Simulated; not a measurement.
# GaLiH (quartet): PBE, BLYP, r2SCAN, B97M-V, PBE0, B3LYP over vertical spin and charge gaps, def2-QZVPP

Aim: run GaLiH (quartet) with these functionals over vertical spin and charge gaps, and hold them against the top wave-function level at the same points.

Computed with an electronic-structure code, Gaussian basis. Level: def2-QZVPP, all electrons in the functionals.

To be run: PBE, BLYP, r2SCAN, B97M-V, PBE0, B3LYP, at charge 0, quartet; charge 0, doublet; charge 0, sextet; charge 1, triplet; charge 1, quintet.

10 further runs of the same task are left out: 10 set aside as unsound or not needed.

**1. What is computed**

The geometry is a PBE0/def2-TZVP stationary point (not a proven minimum). No spin-orbit coupling is included. The filled d shell of Ga may be among the frozen orbitals whatever the setting's name suggests; the logs give the count.

3 atoms, charge 0, spin multiplicity 4.

Atoms are counted from 1 here; the program's logs count them from 0.

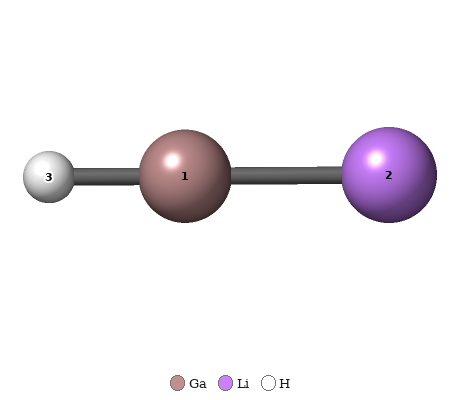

The structure; gallium pink, lithium purple, hydrogen white; atoms are numbered from 1 in the order of the file.

No dispersion term is added; B97M-V holds VV10 nonlocal correlation. B3LYP takes the VWN-RPA correlation.

The geometry shown and the zero of energy belong to the point charge 0, quartet. The yardstick, RCCSD(T), and other wave-function levels (R restricted, U unrestricted, valence and pair active spaces) come from earlier runs.

**2. PBE, charge 0, quartet**

The input, in.yaml:

```yaml
crystal:
  periodic: [false, false, false]
  atoms:
    - {symbol: Ga, position_ang: [0.000000, 0.000000, 0.260700]}
    - {symbol: Li, position_ang: [0.000000, 0.000000, -2.086500]}
    - {symbol: H, position_ang: [0.000000, 0.000000, 1.825800]}
basis:
  gaussian: {orbitals: "def2-QZVPP.json"}
magnetization: {spin_polarized: true, initial_magnetization: 3}
hamiltonian: {xc: {name: PBE}}
output: {orbitals: {seedname: orbitals}}
```

Run with:

```sh
> dft run in.yaml --threads 1 --pin off --events-out ev --progress --plain --max-ram 2393MiB
```

Standard output, shortened:

```text
Functional definition: PBE
  name "PBE"
  cite "Perdew, Burke & Ernzerhof, Phys. Rev. Lett. 77, 3865 (1996) doi:10.1103/PhysRevLett.77.3865"
  parent pbe
[...]
742 factors; their error is unknown
[...]
mean field -52587.99064859 eV, -1932.5730109152 hartree, gradient 2.7e-5 eV, S^2 3.751742; 4 other end points of the search recorded, 0 dependent functions left out
reference -52587.99070612 eV, -1932.5730130295 hartree; 19, 16 occupied and 135, 138 virtual orbitals, 742 factors
Total energy: -52587.99070612 eV, -1932.5730130295 hartree
```

Wall time 10 s (1 thread of Arm Neoverse V2, shared host); peak memory 0.26 GiB.

From the report: ⟨S²⟩ of the determinant 3.752 (pure quartet: 3.75).

**3. PBE, charge 0, doublet**

in.yaml: that of step 2 with these lines changed.

```diff
@@ -8,3 +8,3 @@
   gaussian: {orbitals: "def2-QZVPP.json"}
-magnetization: {spin_polarized: true, initial_magnetization: 3}
+magnetization: {spin_polarized: true, initial_magnetization: 1}
 hamiltonian: {xc: {name: PBE}}
```

Same command.

Standard output, shortened:

```text
Functional definition: PBE
  name "PBE"
  cite "Perdew, Burke & Ernzerhof, Phys. Rev. Lett. 77, 3865 (1996) doi:10.1103/PhysRevLett.77.3865"
  parent pbe
[...]
742 factors; their error is unknown
[...]
mean field -52590.16707781 eV, -1932.6529932139 hartree, gradient 8.6e-6 eV, S^2 0.753478; 6 other end points of the search recorded, 0 dependent functions left out
reference -52590.16713369 eV, -1932.6529952676 hartree; 18, 17 occupied and 136, 137 virtual orbitals, 742 factors
Total energy: -52590.16713369 eV, -1932.6529952676 hartree
```

Run time: 14 s. Hardware: 1 thread of Arm Neoverse V2, shared host; peak memory 0.26 GiB.

From the report: ⟨S²⟩ of the determinant 0.753 (pure doublet: 0.75).

From charge 0, quartet: -210.0 kJ/mol.

**4. PBE, charge 0, sextet**

in.yaml: that of step 3 with these lines changed.

```diff
@@ -8,3 +8,3 @@
   gaussian: {orbitals: "def2-QZVPP.json"}
-magnetization: {spin_polarized: true, initial_magnetization: 1}
+magnetization: {spin_polarized: true, initial_magnetization: 5}
 hamiltonian: {xc: {name: PBE}}
```

The command is unchanged.

Standard output, shortened:

```text
Functional definition: PBE
  name "PBE"
  cite "Perdew, Burke & Ernzerhof, Phys. Rev. Lett. 77, 3865 (1996) doi:10.1103/PhysRevLett.77.3865"
  parent pbe
[...]
742 factors; their error is unknown
[...]
mean field -52580.53026787 eV, -1932.2988469808 hartree, gradient 7.7e-5 eV, S^2 8.752074; 1 other end points of the search recorded, 0 dependent functions left out
reference -52580.53031571 eV, -1932.2988487389 hartree; 20, 15 occupied and 134, 139 virtual orbitals, 742 factors
Total energy: -52580.53031571 eV, -1932.2988487389 hartree
```

It took 7 s on 1 thread of Arm Neoverse V2, shared host.

From the report: ⟨S²⟩ of the determinant 8.752 (pure sextet: 8.75).

From charge 0, quartet: +719.8 kJ/mol.

**5. PBE, charge 1, triplet**

in.yaml: that of step 4 with these lines changed.

```diff
@@ -8,3 +8,4 @@
   gaussian: {orbitals: "def2-QZVPP.json"}
-magnetization: {spin_polarized: true, initial_magnetization: 5}
+total_charge: 1
+magnetization: {spin_polarized: true, initial_magnetization: 2}
 hamiltonian: {xc: {name: PBE}}
```

The command is unchanged.

Standard output, shortened:

```text
Functional definition: PBE
  name "PBE"
  cite "Perdew, Burke & Ernzerhof, Phys. Rev. Lett. 77, 3865 (1996) doi:10.1103/PhysRevLett.77.3865"
  parent pbe
[...]
742 factors; their error is unknown
[...]
mean field -52582.14685717 eV, -1932.3582555417 hartree, gradient 4.7e-5 eV, S^2 2.003868; 1 other end points of the search recorded, 0 dependent functions left out
reference -52582.14690892 eV, -1932.3582574435 hartree; 18, 16 occupied and 136, 138 virtual orbitals, 742 factors
Total energy: -52582.14690892 eV, -1932.3582574435 hartree
```

Run time: 6 s. Hardware: 1 thread of Arm Neoverse V2, shared host.

From the report: ⟨S²⟩ of the determinant 2.004 (pure triplet: 2.00).

From charge 0, quartet: +563.8 kJ/mol.

**6. PBE, charge 1, quintet**

in.yaml: that of step 5 with these lines changed.

```diff
@@ -9,3 +9,3 @@
 total_charge: 1
-magnetization: {spin_polarized: true, initial_magnetization: 2}
+magnetization: {spin_polarized: true, initial_magnetization: 4}
 hamiltonian: {xc: {name: PBE}}
```

Same command.

Standard output, shortened:

```text
Functional definition: PBE
  name "PBE"
  cite "Perdew, Burke & Ernzerhof, Phys. Rev. Lett. 77, 3865 (1996) doi:10.1103/PhysRevLett.77.3865"
  parent pbe
[...]
742 factors; their error is unknown
[...]
mean field -52575.75289301 eV, -1932.1232816930 hartree, gradient 2.5e-5 eV, S^2 6.002157; 0 other end points of the search recorded, 0 dependent functions left out
reference -52575.75294507 eV, -1932.1232836059 hartree; 19, 15 occupied and 135, 139 virtual orbitals, 742 factors
Total energy: -52575.75294507 eV, -1932.1232836059 hartree
```

Run time: 4.3 s. Hardware: 1 thread of Arm Neoverse V2, shared host.

From the report: ⟨S²⟩ of the determinant 6.002 (pure quintet: 6.00).

From charge 0, quartet: +1180.8 kJ/mol.

**7. BLYP, charge 0, quartet**

in.yaml: that of step 6 with these lines changed.

```diff
@@ -8,5 +8,3 @@
   gaussian: {orbitals: "def2-QZVPP.json"}
-total_charge: 1
-magnetization: {spin_polarized: true, initial_magnetization: 4}
-hamiltonian: {xc: {name: PBE}}
-output: {orbitals: {seedname: orbitals}}
+magnetization: {spin_polarized: true, initial_magnetization: 3}
+hamiltonian: {xc: {name: BLYP}}
```

Launched as before.

Standard output, shortened:

```text
Functional definition: BLYP
  name "BLYP"
  cite "Becke, Phys. Rev. A 38, 3098 (1988) doi:10.1103/PhysRevA.38.3098"
  cite "Lee, Yang & Parr, Phys. Rev. B 37, 785 (1988) doi:10.1103/PhysRevB.37.785"
[...]
742 factors; their error is unknown
[...]
mean field -52598.32207372 eV, -1932.9526837858 hartree, gradient 6.3e-6 eV, S^2 3.752209; 4 other end points of the search recorded, 0 dependent functions left out
reference -52598.32236160 eV, -1932.9526943653 hartree; 19, 16 occupied and 135, 138 virtual orbitals, 742 factors
Total energy: -52598.32236160 eV, -1932.9526943653 hartree
```

It took 12 s on 1 thread of Arm Neoverse V2, shared host; peak memory 0.26 GiB.

From the report: ⟨S²⟩ of the determinant 3.752 (pure quartet: 3.75).

**8. BLYP, charge 0, doublet**

in.yaml: that of step 7 with these lines changed.

```diff
@@ -8,3 +8,3 @@
   gaussian: {orbitals: "def2-QZVPP.json"}
-magnetization: {spin_polarized: true, initial_magnetization: 3}
+magnetization: {spin_polarized: true, initial_magnetization: 1}
 hamiltonian: {xc: {name: BLYP}}
```

Same command.

Standard output, shortened:

```text
Functional definition: BLYP
  name "BLYP"
  cite "Becke, Phys. Rev. A 38, 3098 (1988) doi:10.1103/PhysRevA.38.3098"
  cite "Lee, Yang & Parr, Phys. Rev. B 37, 785 (1988) doi:10.1103/PhysRevB.37.785"
[...]
742 factors; their error is unknown
[...]
mean field -52600.74038294 eV, -1933.0415550106 hartree, gradient 2.3e-6 eV, S^2 0.751905; 6 other end points of the search recorded, 0 dependent functions left out
reference -52600.74068006 eV, -1933.0415659298 hartree; 18, 17 occupied and 136, 137 virtual orbitals, 742 factors
Total energy: -52600.74068006 eV, -1933.0415659298 hartree
```

It took 20 s on 1 thread of Arm Neoverse V2, shared host; peak memory 0.3 GiB.

From the report: ⟨S²⟩ of the determinant 0.752 (pure doublet: 0.75).

From charge 0, quartet: -233.3 kJ/mol.

**9. BLYP, charge 0, sextet**

in.yaml: that of step 8 with these lines changed.

```diff
@@ -8,3 +8,3 @@
   gaussian: {orbitals: "def2-QZVPP.json"}
-magnetization: {spin_polarized: true, initial_magnetization: 1}
+magnetization: {spin_polarized: true, initial_magnetization: 5}
 hamiltonian: {xc: {name: BLYP}}
```

The command is unchanged.

Standard output, shortened:

```text
Functional definition: BLYP
  name "BLYP"
  cite "Becke, Phys. Rev. A 38, 3098 (1988) doi:10.1103/PhysRevA.38.3098"
  cite "Lee, Yang & Parr, Phys. Rev. B 37, 785 (1988) doi:10.1103/PhysRevB.37.785"
[...]
742 factors; their error is unknown
[...]
mean field -52590.51488848 eV, -1932.6657750203 hartree, gradient 6.5e-5 eV, S^2 8.751359; 1 other end points of the search recorded, 0 dependent functions left out
reference -52590.51520078 eV, -1932.6657864970 hartree; 20, 15 occupied and 134, 139 virtual orbitals, 742 factors
Total energy: -52590.51520078 eV, -1932.6657864970 hartree
```

Wall time 8 s (1 thread of Arm Neoverse V2, shared host).

From the report: ⟨S²⟩ of the determinant 8.751 (pure sextet: 8.75).

From charge 0, quartet: +753.3 kJ/mol.

**10. BLYP, charge 1, triplet**

in.yaml: that of step 9 with these lines changed.

```diff
@@ -8,3 +8,4 @@
   gaussian: {orbitals: "def2-QZVPP.json"}
-magnetization: {spin_polarized: true, initial_magnetization: 5}
+total_charge: 1
+magnetization: {spin_polarized: true, initial_magnetization: 2}
 hamiltonian: {xc: {name: BLYP}}
```

Same command.

Standard output, shortened:

```text
Functional definition: BLYP
  name "BLYP"
  cite "Becke, Phys. Rev. A 38, 3098 (1988) doi:10.1103/PhysRevA.38.3098"
  cite "Lee, Yang & Parr, Phys. Rev. B 37, 785 (1988) doi:10.1103/PhysRevB.37.785"
[...]
742 factors; their error is unknown
[...]
mean field -52592.73290374 eV, -1932.7472855778 hartree, gradient 5.8e-5 eV, S^2 2.004097; 1 other end points of the search recorded, 0 dependent functions left out
reference -52592.73320294 eV, -1932.7472965730 hartree; 18, 16 occupied and 136, 138 virtual orbitals, 742 factors
Total energy: -52592.73320294 eV, -1932.7472965730 hartree
```

Wall time 7.5 s (1 thread of Arm Neoverse V2, shared host).

From the report: ⟨S²⟩ of the determinant 2.004 (pure triplet: 2.00).

From charge 0, quartet: +539.3 kJ/mol.

**11. BLYP, charge 1, quintet**

in.yaml: that of step 10 with these lines changed.

```diff
@@ -9,3 +9,3 @@
 total_charge: 1
-magnetization: {spin_polarized: true, initial_magnetization: 2}
+magnetization: {spin_polarized: true, initial_magnetization: 4}
 hamiltonian: {xc: {name: BLYP}}
```

Launched as before.

Standard output, shortened:

```text
Functional definition: BLYP
  name "BLYP"
  cite "Becke, Phys. Rev. A 38, 3098 (1988) doi:10.1103/PhysRevA.38.3098"
  cite "Lee, Yang & Parr, Phys. Rev. B 37, 785 (1988) doi:10.1103/PhysRevB.37.785"
[...]
742 factors; their error is unknown
[...]
mean field -52585.91100825 eV, -1932.4965855426 hartree, gradient 2.7e-5 eV, S^2 6.001422; 0 other end points of the search recorded, 0 dependent functions left out
reference -52585.91131684 eV, -1932.4965968830 hartree; 19, 15 occupied and 135, 139 virtual orbitals, 742 factors
Total energy: -52585.91131684 eV, -1932.4965968830 hartree
```

It took 4.7 s on 1 thread of Arm Neoverse V2, shared host.

From the report: ⟨S²⟩ of the determinant 6.001 (pure quintet: 6.00).

From charge 0, quartet: +1197.5 kJ/mol.

**12. r2SCAN, charge 0, quartet**

in.yaml: that of step 11 with these lines changed.

```diff
@@ -8,4 +8,3 @@
   gaussian: {orbitals: "def2-QZVPP.json"}
-total_charge: 1
-magnetization: {spin_polarized: true, initial_magnetization: 4}
-hamiltonian: {xc: {name: BLYP}}
+magnetization: {spin_polarized: true, initial_magnetization: 3}
+hamiltonian: {xc: {name: r2SCAN}}
```

The command is unchanged.

Standard output, shortened:

```text
Functional definition: r2SCAN
  name "r2SCAN"
  cite "Furness, Kaplan, Ning, Perdew & Sun, J. Phys. Chem. Lett. 11, 8208 (2020) doi:10.1021/acs.jpclett.0c02405"
  cite "Furness, Kaplan, Ning, Perdew & Sun, J. Phys. Chem. Lett. 11, 9248 (2020) doi:10.1021/acs.jpclett.0c03077"
  parent r2scan
[...]
742 factors; their error is unknown
[...]
mean field -52596.24797397 eV, -1932.8764620259 hartree, gradient 4.9e-5 eV, S^2 3.753257; 5 other end points of the search recorded, 0 dependent functions left out
reference -52596.24800222 eV, -1932.8764630643 hartree; 19, 16 occupied and 135, 138 virtual orbitals, 742 factors
Total energy: -52596.24800222 eV, -1932.8764630643 hartree
```

Run time: 22 s. Hardware: 1 thread of Arm Neoverse V2, shared host; peak memory 0.3 GiB.

From the report: ⟨S²⟩ of the determinant 3.753 (pure quartet: 3.75).

**13. r2SCAN, charge 0, doublet**

in.yaml: that of step 12 with these lines changed.

```diff
@@ -8,3 +8,3 @@
   gaussian: {orbitals: "def2-QZVPP.json"}
-magnetization: {spin_polarized: true, initial_magnetization: 3}
+magnetization: {spin_polarized: true, initial_magnetization: 1}
 hamiltonian: {xc: {name: r2SCAN}}
```

The command is unchanged.

Standard output, shortened:

```text
Functional definition: r2SCAN
  name "r2SCAN"
  cite "Furness, Kaplan, Ning, Perdew & Sun, J. Phys. Chem. Lett. 11, 8208 (2020) doi:10.1021/acs.jpclett.0c02405"
  cite "Furness, Kaplan, Ning, Perdew & Sun, J. Phys. Chem. Lett. 11, 9248 (2020) doi:10.1021/acs.jpclett.0c03077"
  parent r2scan
[...]
742 factors; their error is unknown
[...]
mean field -52598.26372353 eV, -1932.9505394561 hartree, gradient 2.6e-5 eV, S^2 0.758285; 6 other end points of the search recorded, 0 dependent functions left out
reference -52598.26375660 eV, -1932.9505406712 hartree; 18, 17 occupied and 136, 137 virtual orbitals, 742 factors
Total energy: -52598.26375660 eV, -1932.9505406712 hartree
```

Run time: 31 s. Hardware: 1 thread of Arm Neoverse V2, shared host; peak memory 0.3 GiB.

From the report: ⟨S²⟩ of the determinant 0.758 (pure doublet: 0.75).

From charge 0, quartet: -194.5 kJ/mol.

**14. r2SCAN, charge 0, sextet**

in.yaml: that of step 13 with these lines changed.

```diff
@@ -8,3 +8,3 @@
   gaussian: {orbitals: "def2-QZVPP.json"}
-magnetization: {spin_polarized: true, initial_magnetization: 1}
+magnetization: {spin_polarized: true, initial_magnetization: 5}
 hamiltonian: {xc: {name: r2SCAN}}
```

The command is unchanged.

Standard output, shortened:

```text
Functional definition: r2SCAN
  name "r2SCAN"
  cite "Furness, Kaplan, Ning, Perdew & Sun, J. Phys. Chem. Lett. 11, 8208 (2020) doi:10.1021/acs.jpclett.0c02405"
  cite "Furness, Kaplan, Ning, Perdew & Sun, J. Phys. Chem. Lett. 11, 9248 (2020) doi:10.1021/acs.jpclett.0c03077"
  parent r2scan
[...]
742 factors; their error is unknown
[...]
mean field -52589.02581710 eV, -1932.6110526563 hartree, gradient 8.4e-5 eV, S^2 8.753881; 0 other end points of the search recorded, 0 dependent functions left out
reference -52589.02584659 eV, -1932.6110537402 hartree; 20, 15 occupied and 134, 139 virtual orbitals, 742 factors
Total energy: -52589.02584659 eV, -1932.6110537402 hartree
```

Run time: 11 s. Hardware: 1 thread of Arm Neoverse V2, shared host; peak memory 0.26 GiB.

From the report: ⟨S²⟩ of the determinant 8.754 (pure sextet: 8.75).

From charge 0, quartet: +696.8 kJ/mol.

**15. r2SCAN, charge 1, triplet**

in.yaml: that of step 14 with these lines changed.

```diff
@@ -8,3 +8,4 @@
   gaussian: {orbitals: "def2-QZVPP.json"}
-magnetization: {spin_polarized: true, initial_magnetization: 5}
+total_charge: 1
+magnetization: {spin_polarized: true, initial_magnetization: 2}
 hamiltonian: {xc: {name: r2SCAN}}
```

The command is unchanged.

Standard output, shortened:

```text
Functional definition: r2SCAN
  name "r2SCAN"
  cite "Furness, Kaplan, Ning, Perdew & Sun, J. Phys. Chem. Lett. 11, 8208 (2020) doi:10.1021/acs.jpclett.0c02405"
  cite "Furness, Kaplan, Ning, Perdew & Sun, J. Phys. Chem. Lett. 11, 9248 (2020) doi:10.1021/acs.jpclett.0c03077"
  parent r2scan
[...]
742 factors; their error is unknown
[...]
mean field -52590.33512843 eV, -1932.6591689605 hartree, gradient 5.4e-5 eV, S^2 2.008645; 1 other end points of the search recorded, 0 dependent functions left out
reference -52590.33514810 eV, -1932.6591696833 hartree; 18, 16 occupied and 136, 138 virtual orbitals, 742 factors
Total energy: -52590.33514810 eV, -1932.6591696833 hartree
```

Run time: 14 s. Hardware: 1 thread of Arm Neoverse V2, shared host; peak memory 0.28 GiB.

From the report: ⟨S²⟩ of the determinant 2.009 (pure triplet: 2.00).

From charge 0, quartet: +570.5 kJ/mol.

**16. r2SCAN, charge 1, quintet**

in.yaml: that of step 15 with these lines changed.

```diff
@@ -9,3 +9,3 @@
 total_charge: 1
-magnetization: {spin_polarized: true, initial_magnetization: 2}
+magnetization: {spin_polarized: true, initial_magnetization: 4}
 hamiltonian: {xc: {name: r2SCAN}}
```

The command is unchanged.

Standard output, shortened:

```text
Functional definition: r2SCAN
  name "r2SCAN"
  cite "Furness, Kaplan, Ning, Perdew & Sun, J. Phys. Chem. Lett. 11, 8208 (2020) doi:10.1021/acs.jpclett.0c02405"
  cite "Furness, Kaplan, Ning, Perdew & Sun, J. Phys. Chem. Lett. 11, 9248 (2020) doi:10.1021/acs.jpclett.0c03077"
  parent r2scan
[...]
742 factors; their error is unknown
[...]
mean field -52584.35960681 eV, -1932.4395725913 hartree, gradient 6.7e-6 eV, S^2 6.003941; 0 other end points of the search recorded, 0 dependent functions left out
reference -52584.35962668 eV, -1932.4395733213 hartree; 19, 15 occupied and 135, 139 virtual orbitals, 742 factors
Total energy: -52584.35962668 eV, -1932.4395733213 hartree
```

Run time: 9 s. Hardware: 1 thread of Arm Neoverse V2, shared host.

From the report: ⟨S²⟩ of the determinant 6.004 (pure quintet: 6.00).

From charge 0, quartet: +1147.1 kJ/mol.

**17. B97M-V, charge 0, quartet**

in.yaml: that of step 16 with these lines changed.

```diff
@@ -8,4 +8,3 @@
   gaussian: {orbitals: "def2-QZVPP.json"}
-total_charge: 1
-magnetization: {spin_polarized: true, initial_magnetization: 4}
-hamiltonian: {xc: {name: r2SCAN}}
+magnetization: {spin_polarized: true, initial_magnetization: 3}
+hamiltonian: {xc: {name: B97M-V}}
```

The command is unchanged.

Standard output, shortened:

```text
Functional definition: B97M-V
  name "B97M-V"
  cite "Mardirossian & Head-Gordon, J. Chem. Phys. 142, 074111 (2015) doi:10.1063/1.4907719"
  cite "Becke, J. Chem. Phys. 107, 8554 (1997) doi:10.1063/1.475007"
  cite "Vydrov & Van Voorhis, J. Chem. Phys. 133, 244103 (2010) doi:10.1063/1.3521275"
  # Of w^i u^j: cxij and so on, Table III.
[...]
  gx(w, u) = cx00 + cx01*u + cx02*u^2 + (cx10 + cx11*u)*w
[...]
  gos(w, u) = cos00 + cos01*u + cos03*u^3 + cos10*w + cos32*w^3*u^2
[...]
      + integral(e_c_pw_mod_opposite_spin*gos(b97_w_opposite, b97_u_opposite)) + vv10(b, c)
742 factors; their error is unknown
[...]
mean field -52586.84358668 eV, -1932.5308571676 hartree, gradient 2.2e-5 eV, S^2 3.752365; 6 other end points of the search recorded, 0 dependent functions left out
reference -52586.84366657 eV, -1932.5308601037 hartree; 19, 16 occupied and 135, 138 virtual orbitals, 742 factors
Total energy: -52586.84366657 eV, -1932.5308601037 hartree
```

Run time: 61 s. Hardware: 1 thread of Arm Neoverse V2, shared host; peak memory 0.4 GiB.

From the report: ⟨S²⟩ of the determinant 3.752 (pure quartet: 3.75).

**18. B97M-V, charge 0, doublet**

in.yaml: that of step 17 with these lines changed.

```diff
@@ -8,3 +8,3 @@
   gaussian: {orbitals: "def2-QZVPP.json"}
-magnetization: {spin_polarized: true, initial_magnetization: 3}
+magnetization: {spin_polarized: true, initial_magnetization: 1}
 hamiltonian: {xc: {name: B97M-V}}
```

Same command.

Standard output, shortened:

```text
Functional definition: B97M-V
  name "B97M-V"
  cite "Mardirossian & Head-Gordon, J. Chem. Phys. 142, 074111 (2015) doi:10.1063/1.4907719"
  cite "Becke, J. Chem. Phys. 107, 8554 (1997) doi:10.1063/1.475007"
  cite "Vydrov & Van Voorhis, J. Chem. Phys. 133, 244103 (2010) doi:10.1063/1.3521275"
  # Of w^i u^j: cxij and so on, Table III.
[...]
  gx(w, u) = cx00 + cx01*u + cx02*u^2 + (cx10 + cx11*u)*w
[...]
  gos(w, u) = cos00 + cos01*u + cos03*u^3 + cos10*w + cos32*w^3*u^2
[...]
      + integral(e_c_pw_mod_opposite_spin*gos(b97_w_opposite, b97_u_opposite)) + vv10(b, c)
742 factors; their error is unknown
[...]
mean field -52589.28460109 eV, -1932.6205627927 hartree, gradient 1.5e-5 eV, S^2 0.752456; 5 other end points of the search recorded, 0 dependent functions left out
reference -52589.28468268 eV, -1932.6205657911 hartree; 18, 17 occupied and 136, 137 virtual orbitals, 742 factors
Total energy: -52589.28468268 eV, -1932.6205657911 hartree
```

Wall time 49 s (1 thread of Arm Neoverse V2, shared host); peak memory 0.37 GiB.

From the report: ⟨S²⟩ of the determinant 0.752 (pure doublet: 0.75).

From charge 0, quartet: -235.5 kJ/mol.

(Part 1 of 2 ends here.)
